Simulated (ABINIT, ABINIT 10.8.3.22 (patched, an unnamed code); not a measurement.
# KI (Fm-3m): changed settings of a GW run in ABINIT

A base run on KI (Fm-3m), then changed inputs.

Method: PBE and many-body steps on it, plane waves, in ABINIT 10.8.3.22 (patched build).

## 1. Starting point

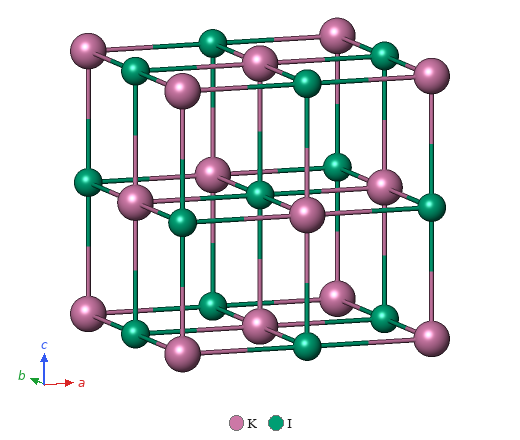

The starting structure, seen slightly off an axis (potassium pink, iodine teal). This picture shows the conventional cell, with its axes. Some periodic images of atoms are drawn too.

As a file:

```cif
data_structure
_symmetry_space_group_name_H-M 'P 1'
_symmetry_Int_Tables_number 1
_cell_length_a 4.9961
_cell_length_b 4.9961
_cell_length_c 4.9961
_cell_angle_alpha 60.000
_cell_angle_beta 60.000
_cell_angle_gamma 60.000
_cell_volume 88.18
loop_
_atom_site_label
_atom_site_type_symbol
_atom_site_fract_x
_atom_site_fract_y
_atom_site_fract_z
_atom_site_occupancy
K1 K 0.00000 0.00000 0.00000 1
I2 I 0.50000 0.50000 0.50000 1
```

The cell and positions come from the Crystallography Open Database and are kept as given unless a step says otherwise. Spin-orbit coupling is left out unless a step names it.

## 2. Screening, 2×2×2 mesh, 66 bands, screening to 114.3 eV

This step: ABINIT 10.8.3.22 (patched build); RPA screening on PBE, plane waves, norm-conserving pseudopotentials.

The RPA dielectric matrix is built and inverted for each q.

run.abi

```
acell 3*1.0 Angstrom
rprim 
  0.000000000000 3.532775000000 3.532775000000
  3.532775000000 0.000000000000 3.532775000000
  3.532775000000 3.532775000000 -0.000000000000
ntypat 2
znucl 19 53
natom 2
typat 1 2
xred 
  0.000000000000 0.000000000000 0.000000000000
  0.500000000000 0.500000000000 0.500000000000
pp_dirpath "pseudos"
pseudos "K.upf, I.upf"
ecut 33
ngkpt 2 2 2
nshiftk 1
shiftk 0 0 0
kptopt 1
chksymbreak 0
istwfk *1
occopt 1
irdwfk 1
optdriver 3
nband 66
ecuteps 4.2
inclvkb 2
awtr 1
symchi 1
indata_prefix "in"
outdata_prefix "out"
tmpdata_prefix "tmp"
```

The run is started by

```
> abinit run.abi > log
```

What it wrote:

```text
.Version 10.8.3.22 of ABINIT. v10.8.2 released Aug 2026.

 Symmetries : space group Fm -3 m (#225); Bravais cF (face-center cubic)
[... echo of the input left out ...]
== DATASET  1 ==================================================================
-   mpi_nproc: 1, omp_nthreads: -1 (-1 if OMP is not activated)

--- !DatasetInfo
iteration_state: {dtset: 1, }
dimensions: {natom: 2, nkpt: 3, mband: 66, nsppol: 1, nspinor: 1, nspden: 1, mpw: 5434, }
cutoff_energies: {ecut:  33.0, pawecutdg:  -1.0, }
electrons: {nelect:   1.60000000E+01, charge:   0.00000000E+00, occopt:   1.00000000E+00, tsmear:   1.00000000E-02, }

 SCREENING: Calculation of the susceptibility and dielectric matrices

 Based on a program developped by R.W. Godby, V. Olevano, G. Onida, and L. Reining.
 Incorporated in ABINIT by V. Olevano, G.-M. Rignanese, and M. Torrent.
.Using double precision arithmetic ; gwpc =  8

[... cell and pseudopotentials left out ...]
--------------------------------------------------------------------------------

 ==== K-mesh for the wavefunctions ====
 Number of points in the irreducible wedge :     3
[... list of points left out ...]
 Together with 48 symmetry operations and time-reversal symmetry
 yields     8 points in the full Brillouin Zone.

 ==== Q-mesh for the screening function ====
 Number of points in the irreducible wedge :     3
[... list of points left out ...]
 Together with 48 symmetry operations and time-reversal symmetry
 yields     8 points in the full Brillouin Zone.

 setmesh: FFT mesh size selected  =    36x   36x   36
          total number of points  =        46656

 vcoul_init : cutoff-mode = AUXILIARY_FUNCTION
 q-points for optical limit:   1
     1)      0.000010    0.000020    0.000030

- screening: taking advantage of time-reversal symmetry
- Maximum band index for partially occupied states nbvw = 8
- Remaining bands to be divided among processors   nbcw = 58
- Number of bands treated by each node ~58

 Number of electrons calculated from density =   16.0000; Expected =   16.0000
 average of density, n =  0.026887
 r_s =    2.0707
 omega_plasma =   15.8172 [eV]

 calculating chi0 at frequencies [eV] :
  1    0.000000E+00    0.000000E+00
  2    0.000000E+00    1.581715E+01

--------------------------------------------------------------------------------
  q-point number  1        q = ( 0.000000, 0.000000, 0.000000) [r.l.u.]
--------------------------------------------------------------------------------
[... chi0 elements left out ...]
 For q-point:  0.000010 0.000020 0.000030
  dielectric constant =   3.2003
  dielectric constant without local fields =   3.9057

  Average fulfillment of the sum rule on Im[epsilon] for q-point    1 :     67.73  [%]
[... wings left out ...]
  q-point number  2        q = ( 0.500000, 0.000000, 0.000000) [r.l.u.]
--------------------------------------------------------------------------------
[... chi0 elements left out ...]
  Average fulfillment of the sum rule on Im[epsilon] for q-point    2 :     76.50  [%]

 [... 1 further q-points ...]
```

Run time: 8.1 s. Hardware: 1 MPI rank of Arm Neoverse V1, shared host; peak memory 0.25 GiB.

Numbers from this step:

- ε∞ with local fields, on this mesh, along the program's q direction: 3.200
- the same without local fields: 3.906
- plasma frequency: 15.82 eV
- plane waves in the screening matrix: 259

Local fields lower ε∞ by 18 %. On a Γ-centred mesh this coarse the value itself is usually too large, while a short band sum pulls it down.

## 3. Base

The self-energy is evaluated for the states that the input lists, and the levels follow from it, in one-shot runs by the linearised quasiparticle equation.

This step: G0W0 on PBE, plane waves, norm-conserving pseudopotentials.

Edit run.abi of step 2 so:

```diff
@@ -23,8 +23,15 @@
 irdwfk 1
-optdriver 3
+optdriver 4
 nband 66
+gwcalctyp 0
+ecutsigx 33
+symsigma 1
+nkptgw 1
+kptgw 
+  0.0000000000 0.0000000000 0.0000000000
+bdgw 
+  6 12
 ecuteps 4.2
-inclvkb 2
-awtr 1
-symchi 1
+irdscr 1
+ppmodel 1
 indata_prefix "in"
```

The run is started by

```
> abinit run.abi > log
```

What it wrote:

```text
.Version 10.8.3.22 of ABINIT. v10.8.2 released Aug 2026.

 Symmetries : space group Fm -3 m (#225); Bravais cF (face-center cubic)
[... echo of the input left out ...]
== DATASET  1 ==================================================================
-   mpi_nproc: 1, omp_nthreads: -1 (-1 if OMP is not activated)

--- !DatasetInfo
iteration_state: {dtset: 1, }
dimensions: {natom: 2, nkpt: 3, mband: 66, nsppol: 1, nspinor: 1, nspden: 1, mpw: 5434, }
cutoff_energies: {ecut:  33.0, pawecutdg:  -1.0, }
electrons: {nelect:   1.60000000E+01, charge:   0.00000000E+00, occopt:   1.00000000E+00, tsmear:   1.00000000E-02, }

 SIGMA: Calculation of the GW corrections

 Based on a program developped by R.W. Godby, V. Olevano, G. Onida, and L. Reining.
 Incorporated in ABINIT by V. Olevano, G.-M. Rignanese, and M. Torrent.
.Using double precision arithmetic ; gwpc =  8

[... cell and pseudopotentials left out ...]
--------------------------------------------------------------------------------

 ==== K-mesh for the wavefunctions ====
 Number of points in the irreducible wedge :     3
[... list of points left out ...]
 Together with 48 symmetry operations and time-reversal symmetry
 yields     8 points in the full Brillouin Zone.

 ==== Q-mesh for screening function ====
 Number of points in the irreducible wedge :     3
[... list of points left out ...]
 Together with 48 symmetry operations and time-reversal symmetry
 yields     8 points in the full Brillouin Zone.

 vcoul_init : cutoff-mode = AUXILIARY_FUNCTION
 q-points for optical limit:   1
     1)      0.000010    0.000020    0.000030
 setmesh: FFT mesh size selected  =    50x   50x   50
          total number of points  =       125000

 Number of electrons calculated from density =   16.0000; Expected =   16.0000
 average of density, n =  0.026887
 r_s =    2.0707
 omega_plasma =   15.8172 [eV]

 === KS Band Gaps ===
  >>>> For spin  1
   Minimum direct gap =   3.9625 [eV], located at k-point      :   0.0000  0.0000  0.0000
   Fundamental gap    =   3.9625 [eV], Top of valence bands at :   0.0000  0.0000  0.0000
                                       Bottom of conduction at :   0.0000  0.0000  0.0000
 SIGMA fundamental parameters:
 PLASMON POLE MODEL  1
 number of plane-waves for SigmaX                 5329
 number of plane-waves for SigmaC and W            259
 number of plane-waves for wavefunctions          5329
 number of bands                                    66
 number of independent spin polarizations            1
 number of spinorial components                      1
 number of k-points in IBZ                           3
 number of q-points in IBZ                           3
 number of symmetry operations                      48
 number of k-points in BZ                            8
 number of q-points in BZ                            8
 number of frequencies for dSigma/dE                 9
 frequency step for dSigma/dE [eV]                0.25
 number of omega for Sigma on real axis              0
 max omega for Sigma on real axis  [eV]           0.00
 zcut for avoiding poles [eV]                     0.10

 EPSILON^-1 parameters (SCR file):
 dimension of the eps^-1 matrix on file            259
 dimension of the eps^-1 matrix used               259
 number of plane-waves for wavefunctions          5329
 number of bands                                    66
 number of q-points in IBZ                           3
 number of frequencies                               2
 number of real frequencies                          1
 number of imag frequencies                          1

 matrix elements of self-energy operator (all in [eV])

 Perturbative Calculation

--- !SelfEnergy_ee
iteration_state: {dtset: 1, }
kpoint     : [   0.000,    0.000,    0.000, ]
spin       : 1
KS_gap     :    3.962
QP_gap     :    5.656
Delta_QP_KS:    1.694
data: !SigmaeeData |
     Band     E0 <VxcDFT>   SigX SigC(E0)      Z dSigC/dE  Sig(E)    E-E0       E
        6   0.119 -11.197 -13.900   1.618   0.816  -0.226 -12.081  -0.884  -0.766
        7   0.119 -11.197 -13.900   1.618   0.816  -0.226 -12.081  -0.884  -0.766
        8   0.119 -11.197 -13.900   1.618   0.816  -0.226 -12.081  -0.884  -0.766
        9   4.081  -6.337  -2.612  -2.772   0.850  -0.176  -5.527   0.809   4.890
       10   6.624  -7.721  -3.357  -2.748   0.845  -0.183  -6.354   1.366   7.990
       11   6.624  -7.721  -3.357  -2.748   0.845  -0.183  -6.354   1.366   7.990
       12   6.624  -7.721  -3.357  -2.748   0.845  -0.183  -6.354   1.366   7.990

== END DATASET(S) ==============================================================
================================================================================

 -outvars: echo values of variables after computation  --------
           etotal      0.0000000000E+00
            nband          66
             nkpt           3
          spgroup         225
 [... the other variables as echoed above ...]

 Calculation completed.
```

It took 7.7 s on 1 MPI rank; peak memory 0.27 GiB.

Numbers from this step:

* G0W0 gap on the points computed: 5.656 eV
* starting gap on the mesh: 3.962 eV
* k of the valence top: 0, 0, 0
* k of the conduction bottom: 0, 0, 0
* Z at the valence top: 0.816
* Z at the conduction bottom: 0.85
* least direct G0W0 gap on the computed points: 5.656 eV

The gap on the mesh goes from 3.96 eV to 5.66 eV, a correction of +1.69 eV.

## 4. No symmetry in the self-energy

Edit run.abi of step 3 so:

```diff
@@ -27,3 +27,3 @@
 ecutsigx 33
-symsigma 1
+symsigma 0
 nkptgw 1
```

The run is started by

```
> abinit run.abi > log
```

What it wrote:

```text
.Version 10.8.3.22 of ABINIT. v10.8.2 released Aug 2026.

 Symmetries : space group Fm -3 m (#225); Bravais cF (face-center cubic)
[... echo of the input left out ...]
== DATASET  1 ==================================================================
-   mpi_nproc: 1, omp_nthreads: -1 (-1 if OMP is not activated)

--- !DatasetInfo
iteration_state: {dtset: 1, }
dimensions: {natom: 2, nkpt: 3, mband: 66, nsppol: 1, nspinor: 1, nspden: 1, mpw: 5434, }
cutoff_energies: {ecut:  33.0, pawecutdg:  -1.0, }
electrons: {nelect:   1.60000000E+01, charge:   0.00000000E+00, occopt:   1.00000000E+00, tsmear:   1.00000000E-02, }

 SIGMA: Calculation of the GW corrections

 Based on a program developped by R.W. Godby, V. Olevano, G. Onida, and L. Reining.
 Incorporated in ABINIT by V. Olevano, G.-M. Rignanese, and M. Torrent.
.Using double precision arithmetic ; gwpc =  8

[... cell and pseudopotentials left out ...]
--------------------------------------------------------------------------------

 ==== K-mesh for the wavefunctions ====
 Number of points in the irreducible wedge :     3
[... list of points left out ...]
 Together with 48 symmetry operations and time-reversal symmetry
 yields     8 points in the full Brillouin Zone.

 ==== Q-mesh for screening function ====
 Number of points in the irreducible wedge :     3
[... list of points left out ...]
 Together with 48 symmetry operations and time-reversal symmetry
 yields     8 points in the full Brillouin Zone.

 vcoul_init : cutoff-mode = AUXILIARY_FUNCTION
 q-points for optical limit:   1
     1)      0.000010    0.000020    0.000030
 setmesh: FFT mesh size selected  =    50x   50x   50
          total number of points  =       125000

 Number of electrons calculated from density =   16.0000; Expected =   16.0000
[...]
number of q-points in BZ                            8
 number of frequencies for dSigma/dE                 9
 frequency step for dSigma/dE [eV]                0.25
 number of omega for Sigma on real axis              0
 max omega for Sigma on real axis  [eV]           0.00
 zcut for avoiding poles [eV]                     0.10

 EPSILON^-1 parameters (SCR file):
 dimension of the eps^-1 matrix on file            259
 dimension of the eps^-1 matrix used               259
 number of plane-waves for wavefunctions          5329
 number of bands                                    66
 number of q-points in IBZ                           3
 number of frequencies                               2
 number of real frequencies                          1
 number of imag frequencies                          1

 matrix elements of self-energy operator (all in [eV])

 Perturbative Calculation

--- !SelfEnergy_ee
iteration_state: {dtset: 1, }
kpoint     : [   0.000,    0.000,    0.000, ]
spin       : 1
KS_gap     :    3.962
QP_gap     :    5.655
Delta_QP_KS:    1.693
data: !SigmaeeData |
     Band     E0 <VxcDFT>   SigX SigC(E0)      Z dSigC/dE  Sig(E)    E-E0       E
        6   0.119 -11.197 -13.900   1.615   0.816  -0.226 -12.084  -0.887  -0.768
        7   0.119 -11.197 -13.900   1.620   0.816  -0.226 -12.080  -0.883  -0.764
        8   0.119 -11.197 -13.900   1.620   0.816  -0.226 -12.080  -0.883  -0.765
        9   4.081  -6.337  -2.612  -2.772   0.850  -0.176  -5.527   0.809   4.890
       10   6.624  -7.721  -3.357  -2.747   0.845  -0.183  -6.354   1.367   7.991
       11   6.624  -7.721  -3.357  -2.748   0.845  -0.183  -6.355   1.366   7.990
       12   6.624  -7.721  -3.357  -2.748   0.845  -0.183  -6.355   1.366   7.990

== END DATASET(S) ==============================================================
================================================================================

 -outvars: echo values of variables after computation  --------
           etotal      0.0000000000E+00
            nband          66
             nkpt           3
          spgroup         225
 [... the other variables as echoed above ...]

 Calculation completed.
```

Elapsed: 16 s, on 1 MPI rank; peak memory 0.27 GiB.

This step gave:

```
G0W0 gap on the points computed              : 5.654 eV
starting gap on the mesh                     : 3.962 eV
k of the valence top                         : 0, 0, 0
k of the conduction bottom                   : 0, 0, 0
Z at the valence top                         : 0.816
Z at the conduction bottom                   : 0.85
least direct G0W0 gap on the computed points : 5.654 eV
```

Against G0W0 in ABINIT (2×2×2 mesh, 66 bands, screening to 114.3 eV, Godby-Needs plasmon pole), the gap moves by −0.002 eV.

## 5. The runs together

Times are wall times on 1 MPI rank of Arm Neoverse V1, shared host, good to a factor of about two. A run's time includes the screening step that it read.

```tsv
run	mesh	bands	screening cutoff (eV)	DFT gap (eV)	gap on the mesh (eV)	direct (eV)	ε∞ used	time
base	2×2×2	66	114.3	3.962	5.656	5.656	3.20	16 s
no symmetry in the self-energy	2×2×2	66	114.3	3.962	5.654	5.654	3.20	24 s
```

## 6. Summary of results

```yaml
base: 5.656 eV
no_symmetry_in_the_self_energy: 5.654 eV
known_limits: not at the basis limit; no spin-orbit coupling; coarse k mesh
```

**Reading.** No symmetry in the self-energy: −0.002 eV against base (keys changed: symsigma). Bands and cutoff are finite, so the gap is not at the basis limit. The miss can reach some tenths of an eV and take either sign; the mesh is an error of its own. In the G0W0 runs levels were corrected at 1 k point alone, so a gap called «on the mesh» is the least over those, and an edge elsewhere would be missed. The 2×2×2 mesh is coarse for this cell, which bears on the long-range parts of exchange and screening. The many-body steps are scalar-relativistic: spin-orbit coupling is not in them.

[Paths, hosts, dates, memory and timing lines, banners, echoed tables and standing remarks are left out of the program output.]

[Logs are printed without paths, hosts, clocks, repeated set-up lines and the standing remarks that a program may print on its own settings, such as how far it seeks lower states.]

[Runs of the session that timed out or met a known fault of the program may be left out.]

[Hosts, paths, dates, database ids (printed as entryN), source tags and the programs' standing remarks are cut or masked in the printed files.]

[G0W0 gaps are taken among the corrected bands and points alone; a level outside them can change the order at an edge.]

[Where the unnamed code stands beside ABINIT at settings called matched, ABINIT's density can come from a denser mesh and the files from another edition; pairs whose starting gaps differed by over 0.03 eV were left out, so agreement reads better than it is.]
